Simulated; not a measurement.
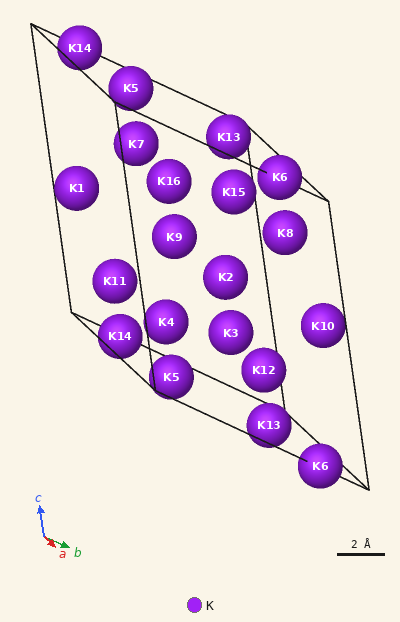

The input geometry (spheres-only view of the cell of the calculation, seen slightly off an axis; atoms are numbered from 1 in the order of the input).

Run report: K, single-point calculation

- system: K (Cmcm, 16 atoms in the cell)
- method: DFT PBE+D3(BJ), scalar-relativistic, plane waves, PAW, no spin polarisation

The structure derives from a Materials Project entry. It belongs to a series of runs on one base structure; here: the relaxed cell repeated 8 times, on the trajectory's mesh. Figures and captions count atoms from 1; the log counts them from 0 in places.

What the program printed
```
Engine: dft, aarch64-unknown-linux-gnu
Pseudopotentials: kind: paw
Pseudopotential: K, paw, valence charge 9, recommended cutoff 420 eV (normal), K.paw
Functional definition: PBE
  parameter kappa = 0.804
  parameter beta = 0.06672455060314922
  exchange = pbe_x(kappa = kappa, mu = beta*pi^2/3)
  correlation = pbe_c(beta = beta)
Crystal: 16 atoms, lattice volume = 1233.379 Å³
Basis set: ecut = 420 eV, 24097 PW (Γ), exchange–correlation on 160×160×180 points (8 copies of the dense FFT grid, shifted against one another)
Bands: 88, of which v1, the nominal top of the filled ones, is band 72 counted from 1 (71 counted from 0)
Symmetry: 1 space group operations
k-points: 4 of 8 (time reversal used)
Non-local potential: K, projectors of the file, l = 0: 3, l = 1: 2, l = 2: 2
PAW form: soft (Blöchl's): semilocal exchange-correlation on the pseudo side does not see the compensation charge
PAW one-centre angular grid: K, 110 points (default); XC on 64 Gauss nodes
Initial density: superposition of atomic densities (neutral atoms: chi_scale 0, normalization atom), corrected by the library's trained network
Initial wavefunctions: pseudopotential atomic-orbital guess
Functional: x = pbe(κ = 0.804, μ = 0.2195149727645171), c = pbe(β = 0.06672455060314922)
SCF iter   1: F=—  HF=-24606.187570 eV  |F-HF|=—  |Δ(HF+E_count)|=         —  Δρ=4.10e-4  dr2=3.56e-3  ethr=1.77e-3  ⟨swp⟩=10.5  Hψ=1805  notcnv=0
preconditioner: auto → Resta (q_TF=auto, 1.907 Å⁻¹)  ε∞=6.8  [insulator: Δε(μ)=0.164 eV  Ē_g=1.761 eV  σ=0.100 eV  W_gap=0.58  n_scr=144 (ndim 8)  ℏωp=4.2 eV  f_vac=0.000  D(μ)=15.75/eV (n_scr^D=68)  ε∞_Penn≈6.8]
SCF iter   2: F=—  HF=-24606.189781 eV  |F-HF|=—  |Δ(HF+E_count)|=   2.21e-3  Δρ=2.51e-4  dr2=1.66e-3  ethr=2.48e-6  ⟨swp⟩=3.0  Hψ=456  notcnv=0  defer=2
SCF iter   3: F=—  HF=-24606.191395 eV  |F-HF|=—  |Δ(HF+E_count)|=   1.61e-3  Δρ=6.78e-5  dr2=1.92e-4  ethr=1.15e-6  ⟨swp⟩=2.0  Hψ=357  notcnv=0  defer=2
automatic band count: iteration 3 solves 86 bands in place of 88: the levels show a gap, and the empty bands left out lie too high to hold charge; the band table lists the bands solved (type scf.n_extra_bands for more)
SCF iter   4: F=—  HF=-24606.191429 eV  |F-HF|=—  |Δ(HF+E_count)|=   3.42e-5  Δρ=2.64e-5  dr2=7.37e-6  ethr=1.34e-7  ⟨swp⟩=2.0  Hψ=357  notcnv=0  defer=2
SCF iter   5: F=—  HF=-24606.192002 eV  |F-HF|=—  |Δ(HF+E_count)|=   5.73e-4  Δρ=9.60e-6  dr2=1.01e-6  ethr=5.12e-9  ⟨swp⟩=2.2  Hψ=553  notcnv=0  defer=2
SCF iter   6: F=-24606.192002 eV  HF=-24606.192002 eV  |F-HF|=1.90e-8  |Δ(HF+E_count)|=   1.12e-7  Δρ=1.62e-6  dr2=5.74e-8  ethr=6.94e-11  ⟨swp⟩=11.0  Hψ=1599  notcnv=0
SCF 1 converged in 6 iterations: F = -24606.192002 eV  dr2 = 5.74e-8
  greatest PAW one-centre occupation: 0.988 electrons in one spin orbital (limit 2), on the K atom at site 6 (counted from 0), in its partial waves of l = 0
SCF converged after 6 iterations
Free energy (F): -24606.192002 eV
Harris-Foulkes:  -24606.192002 eV  (|F-HF|=1.90e-8)
Internal energy: -24606.113377 eV  (E = F + TS)
E sigma→0 (E₀):  -24606.152690 eV
Entropy (-TS):   -0.078625 eV (-4.914 meV/atom)
Fermi energy:    1.594056 eV
--- Per-component energies (eV) ---
  E_band       = -2315.423598
  E_kinetic    = 4033.932933
  E_local      = -12242.007527  (includes V_loc(G=0)·N_el)
  E_nonlocal   = 206.498584
  E_hartree    = 4377.892641
  E_xc         = -2139.320967
  E_vxc        = -2607.558385  (∫ρ·V_xc dr)
  E_paw        = -12509.376458  (= ΣΔE_a)
  E_vpaw       = -462.090588  (= ΣTr[D̂ρ^β])
  E_aug_tail   = -0.000053  (compensation charges beyond the density's cutoff)
  E_ewald      = -6332.006012
  E_disp       = -1.726519  (pairwise vdW)
  E_smearing   = -0.078625  (= −TS)
  E_closure    = -0.000000  (closes the sum)
  Σ components = -24606.192002   (vs F -24606.192002, Δ=0.00e0)
--- Forces (eV/Å), atoms counted from 1 ---
  atom   1  K     -0.00000005    -0.00122812    -0.00000032
  atom   2  K      0.00000037    -0.00122658     0.00000036
  atom   3  K      0.00000059    -0.00122763    -0.00000025
  atom   4  K     -0.00000068    -0.00122813    -0.00000023
  atom   5  K     -0.00000104    -0.00122959    -0.00000019
  atom   6  K      0.00000120    -0.00122847    -0.00000029
  atom   7  K      0.00000096    -0.00122941     0.00000008
  atom   8  K     -0.00000158    -0.00122794     0.00000000
  atom   9  K      0.00000096     0.00122761     0.00000049
  atom  10  K      0.00000124     0.00122770     0.00000012
  atom  11  K      0.00000083     0.00122869    -0.00000014
  atom  12  K     -0.00000041     0.00122871    -0.00000073
  atom  13  K     -0.00000015     0.00122756     0.00000045
  atom  14  K     -0.00000069     0.00122838     0.00000045
  atom  15  K      0.00000078     0.00122798    -0.00000045
  atom  16  K      0.00000061     0.00122767     0.00000021
  max |Σ_I F_I| component: 2.93e-6 eV/Å
--- Stress (GPa, compression-positive) ---
       -0.399088      -0.000000       0.000000
       -0.000000      -0.496578       0.000000
        0.000000       0.000000      -0.195844
  P = ⅓ Tr σ = -0.3638 GPa (-3.638 kbar)
--- Band table (eV) ---
  k-point 0: bands = ["-30.5787", "-30.5787", "-30.5782", "-30.5782", "-30.5771", "-30.5770", "-30.5769", "-30.5769", "-30.5766", "-30.5766", "-30.5765", "-30.5765", "-30.5764", "-30.5764", "-30.5760", "-30.5760", "-14.0878", "-14.0878", "-14.0819", "-14.0819", "-14.0819", "-14.0819", "-14.0771", "-14.0771", "-14.0766", "-14.0766", "-14.0763", "-14.0763", "-14.0699", "-14.0699", "-14.0620", "-14.0619", "-14.0599", "-14.0599", "-14.0589", "-14.0589", "-14.0565", "-14.0565", "-14.0557", "-14.0557", "-14.0528", "-14.0528", "-14.0525", "-14.0525", "-14.0522", "-14.0522", "-14.0499", "-14.0499", "-14.0458", "-14.0457", "-14.0457", "-14.0457", "-14.0444", "-14.0444", "-14.0427", "-14.0427", "-14.0412", "-14.0412", "-14.0408", "-14.0408", "-14.0403", "-14.0403", "-14.0385", "-14.0385", "0.0976", "0.0977", "0.2905", "0.2905", "1.3671", "1.3671", "1.5363", "1.5363", "1.8129", "1.8129", "1.8928", "1.8928", "2.3147", "2.3147", "2.3437", "2.3437", "2.8038", "2.8038", "2.9353", "2.9353", "2.9501", "2.9501"]
  k-point 1: bands = ["-30.5796", "-30.5777", "-30.5777", "-30.5776", "-30.5776", "-30.5775", "-30.5770", "-30.5769", "-30.5768", "-30.5765", "-30.5765", "-30.5765", "-30.5764", "-30.5764", "-30.5764", "-30.5758", "-14.0905", "-14.0828", "-14.0809", "-14.0788", "-14.0788", "-14.0788", "-14.0788", "-14.0768", "-14.0768", "-14.0747", "-14.0747", "-14.0720", "-14.0720", "-14.0720", "-14.0720", "-14.0626", "-14.0626", "-14.0606", "-14.0606", "-14.0606", "-14.0606", "-14.0606", "-14.0569", "-14.0559", "-14.0559", "-14.0524", "-14.0524", "-14.0518", "-14.0518", "-14.0518", "-14.0518", "-14.0469", "-14.0445", "-14.0445", "-14.0436", "-14.0436", "-14.0436", "-14.0436", "-14.0434", "-14.0427", "-14.0417", "-14.0410", "-14.0410", "-14.0410", "-14.0410", "-14.0394", "-14.0357", "-14.0356", "-0.3419", "0.7067", "0.7067", "0.7068", "0.7068", "0.9692", "1.3214", "1.3214", "1.9018", "1.9018", "1.9018", "1.9018", "1.9324", "2.0255", "2.4288", "2.4288", "2.8482", "3.0725", "3.1291", "3.1291", "3.1365", "3.2828"]
  k-point 2: bands = ["-30.5793", "-30.5781", "-30.5781", "-30.5778", "-30.5773", "-30.5771", "-30.5771", "-30.5768", "-30.5768", "-30.5766", "-30.5766", "-30.5765", "-30.5765", "-30.5764", "-30.5762", "-30.5758", "-14.0843", "-14.0839", "-14.0839", "-14.0820", "-14.0820", "-14.0806", "-14.0804", "-14.0792", "-14.0792", "-14.0740", "-14.0739", "-14.0731", "-14.0709", "-14.0699", "-14.0665", "-14.0638", "-14.0638", "-14.0608", "-14.0601", "-14.0595", "-14.0595", "-14.0579", "-14.0558", "-14.0558", "-14.0530", "-14.0517", "-14.0505", "-14.0501", "-14.0501", "-14.0495", "-14.0476", "-14.0466", "-14.0466", "-14.0461", "-14.0457", "-14.0457", "-14.0443", "-14.0443", "-14.0443", "-14.0443", "-14.0435", "-14.0430", "-14.0411", "-14.0411", "-14.0406", "-14.0406", "-14.0363", "-14.0351", "-0.2424", "0.4303", "0.4303", "0.6125", "0.9781", "1.2344", "1.2344", "1.5772", "1.5772", "1.7420", "2.1297", "2.1716", "2.2464", "2.2828", "2.2828", "2.6513", "2.6513", "2.7290", "2.8909", "2.9250", "2.9703", "3.1926"]
  k-point 3: bands = ["-30.5793", "-30.5781", "-30.5781", "-30.5778", "-30.5773", "-30.5771", "-30.5771", "-30.5768", "-30.5768", "-30.5766", "-30.5766", "-30.5765", "-30.5765", "-30.5764", "-30.5762", "-30.5758", "-14.0843", "-14.0839", "-14.0839", "-14.0820", "-14.0820", "-14.0806", "-14.0804", "-14.0792", "-14.0792", "-14.0740", "-14.0739", "-14.0731", "-14.0709", "-14.0699", "-14.0665", "-14.0638", "-14.0638", "-14.0608", "-14.0601", "-14.0595", "-14.0595", "-14.0579", "-14.0558", "-14.0558", "-14.0530", "-14.0517", "-14.0505", "-14.0501", "-14.0501", "-14.0495", "-14.0476", "-14.0466", "-14.0466", "-14.0461", "-14.0457", "-14.0457", "-14.0443", "-14.0443", "-14.0443", "-14.0443", "-14.0435", "-14.0430", "-14.0411", "-14.0411", "-14.0406", "-14.0406", "-14.0363", "-14.0351", "-0.2424", "0.4303", "0.4303", "0.6125", "0.9781", "1.2344", "1.2344", "1.5772", "1.5772", "1.7420", "2.1297", "2.1716", "2.2464", "2.2828", "2.2828", "2.6513", "2.6513", "2.7290", "2.8909", "2.9250", "2.9703", "3.1926"]
```

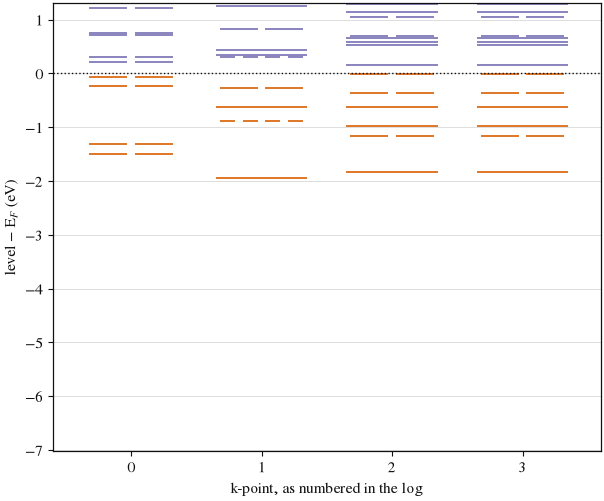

Kohn–Sham levels near the Fermi level (dotted) at the few k-points that the log prints; levels within 0.02 eV of each other stand side by side. The system is metallic on the full mesh.

This output came from the following input.

Input
```yaml
crystal:
  lattice:
    - [0.0, 8.0952209, -7.81179801]
    - [0.0, -8.0952209, -7.81179801]
    - [-9.7518494, 0.0, 7.81179801]
  atoms:
    - { symbol: K, position: [0.21469349, 0.03530651, 0.5] }
    - { symbol: K, position: [0.71469349, 0.53530651, 0.5] }
    - { symbol: K, position: [0.33969349, 0.66030651, 0.25] }
    - { symbol: K, position: [0.83969349, 0.16030651, 0.25] }
    - { symbol: K, position: [0.46469349, 0.28530651, 1.0] }
    - { symbol: K, position: [0.96469349, 0.78530651, 0.0] }
    - { symbol: K, position: [0.08969349, 0.41030651, 0.75] }
    - { symbol: K, position: [0.58969349, 0.91030651, 0.75] }
    - { symbol: K, position: [0.28530651, 0.46469349, 0.5] }
    - { symbol: K, position: [0.78530651, 0.96469349, 0.5] }
    - { symbol: K, position: [0.41030651, 0.08969349, 0.25] }
    - { symbol: K, position: [0.91030651, 0.58969349, 0.25] }
    - { symbol: K, position: [0.53530651, 0.71469349, 0.0] }
    - { symbol: K, position: [0.03530651, 0.21469349, 1.0] }
    - { symbol: K, position: [0.16030651, 0.83969349, 0.75] }
    - { symbol: K, position: [0.66030651, 0.33969349, 0.75] }
  symmetry: { detect: false }
basis:
  ecutwfc: 420
kpoints:
  mp_grid: { grid: [2, 2, 2], shift: [0.5, 0.5, 0.5] }
hamiltonian:
  xc: pbe
  dispersion: d3bj
scf:
  occupations: { method: gaussian, width: 0.1 }
output:
  forces: true
  stress: true
  eigenvalues: true
```

Command:
```bash
dft run input.yaml --threads 4 --pin off --max-ram 5120MiB --backend cpu --events-out ev --progress --plain --runs-dir out
```

Key numbers

| quantity | value |
| --- | --- |
| outcome | converged |
| space group (tolerance 0.01 Å) | Cmcm (63) |
| electrons treated | 144 |
| free energy | −24606.1920 eV |
| Fermi energy | 1.594 eV |
| gap on the k-point mesh | none (metallic) |
| pressure | −0.36 GPa |
| largest force (length of the vector) | 0.001 eV/Å |
| hardware | 4 threads of an Arm (aarch64) CPU, shared host |
| wall time | 17 s (CPU time 65 s) |
| peak memory | 2.2 GiB |
